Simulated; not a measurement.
# Ag on the Al site in AlP: how the atoms around it move

Ag on the Al site in AlP, a crystal with space group F4̄3m: neutral, in a supercell of 54 atoms whose total spin moment was set to 2 μB. The atoms were relaxed with r²SCAN.

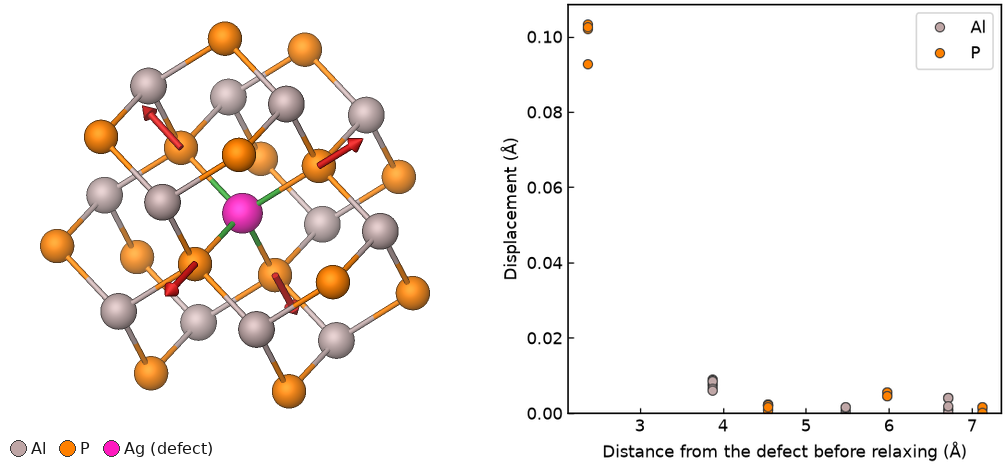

Left: the surroundings of the defect before relaxing, with arrows 15 times as long as the displacements. Right: how far each other atom moves.

The nearest neighbours of the Ag atom are four P. Their distance from it grows from 2.37 to 2.47 Å on average. The largest displacement of another atom is 0.10 Å; beyond 5.8 Å, half the shortest distance between a defect and its periodic image, no atom moves by more than 0.01 Å.

Cost of the run (relaxation of atoms, r2SCAN, spin-polarised, Al26AgP27, 54 atoms, k-mesh 2×2×2, cutoff 500 eV): 9.1 min of wall time on 4 threads of Arm Neoverse V1, shared host.
